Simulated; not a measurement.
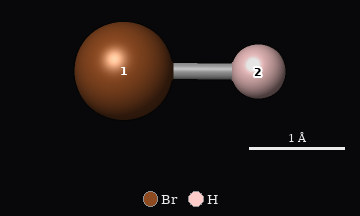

*The structure as given in the input (ball-and-stick view, seen on its broad side; atoms are numbered from 1 in the order of the input).*

## Single-point calculation, with input and output: HBr

The run: single-point calculation of HBr. Method and program: RKS B97M-V/def2-TZVPP.

The geometry comes from this level: PBE0-D4/def2-TZVP.

Input file:
```yaml
crystal:
  periodic: [false, false, false]
  atoms:
    - {symbol: Br, position_ang: [1.050849, -0.845339, -2.305881]}
    - {symbol: H, position_ang: [-0.326684, -1.170937, -2.186675]}
basis:
  gaussian: {orbitals: def2-TZVPP}
hamiltonian: {xc: {name: B97M-V}}
```

Machine: 8 threads of Arm Neoverse V1, 23 GiB of memory available, shared host.

Run as:
```bash
dft run in.yaml --threads 8 --pin off --events-out ev --progress --plain --max-ram 19148MiB
```

What the program printed:
```
Functional definition: B97M-V
  name "B97M-V"
  cite "Mardirossian & Head-Gordon, J. Chem. Phys. 142, 074111 (2015) doi:10.1063/1.4907719"
  cite "Becke, J. Chem. Phys. 107, 8554 (1997) doi:10.1063/1.475007"
  cite "Vydrov & Van Voorhis, J. Chem. Phys. 133, 244103 (2010) doi:10.1063/1.3521275"
  # Of w^i u^j: cxij and so on, Table III.
  parameter cx00 = 1.000
  parameter cx01 = 1.308
  parameter cx02 = 1.901
  parameter cx10 = 0.416
  parameter cx11 = 3.070
  parameter css00 = 1.000
  parameter css02 = -1.855
  parameter css10 = -5.668
  parameter css32 = -20.497
  parameter css42 = -20.364
  parameter cos00 = 1.000
  parameter cos01 = 1.573
  parameter cos03 = -6.298
  parameter cos10 = 2.535
  parameter cos32 = -6.427
  parameter b = 6.0
  parameter c = 0.01
  gx(w, u) = cx00 + cx01*u + cx02*u^2 + (cx10 + cx11*u)*w
  gss(w, u) = css00 + css02*u^2 + css10*w + (css32*w^3 + css42*w^4)*u^2
  gos(w, u) = cos00 + cos01*u + cos03*u^3 + cos10*w + cos32*w^3*u^2
  exchange = spin_sum(e_x_unif_s*gx(b97_w, b97_u_x))
  correlation = spin_sum(e_c_pw_mod_same_spin*gss(b97_w, b97_u_same))
      + integral(e_c_pw_mod_opposite_spin*gos(b97_w_opposite, b97_u_opposite)) + vv10(b, c)
435 factors; their error is unknown
mean field evaluation 1: about -70050.0300 eV, gradient 6.4e0 eV
mean field evaluation 2: about -70050.0901 eV, gradient 5.3e0 eV
mean field evaluation 4: about -70050.1535 eV, gradient 7.0e-2 eV
mean field evaluation 8: about -70050.1309 eV, gradient 1.7e-3 eV
mean field -70050.13093366 eV, -2574.2948301278 hartree, gradient 1.6e-5 eV, S^2 0.000000; 0 other end points of the search recorded, 0 dependent functions left out
reference -70050.13096550 eV, -2574.2948312981 hartree; 18, 18 occupied and 44, 44 virtual orbitals, 435 factors
Total energy: -70050.13096550 eV, -2574.2948312981 hartree
```

Summary:

| quantity | value |
| --- | --- |
| outcome | converged |
| total energy | −70050.1310 eV |
| SCF solution under orbital rotations | stable |
| peak memory | 0.54 GiB |

The B97M-V/def2-TZVPP run behind this (2 atoms in its input) took 0.5 s on 8 threads of Arm Neoverse V1. The machine was shared with other jobs. The program was a development build.
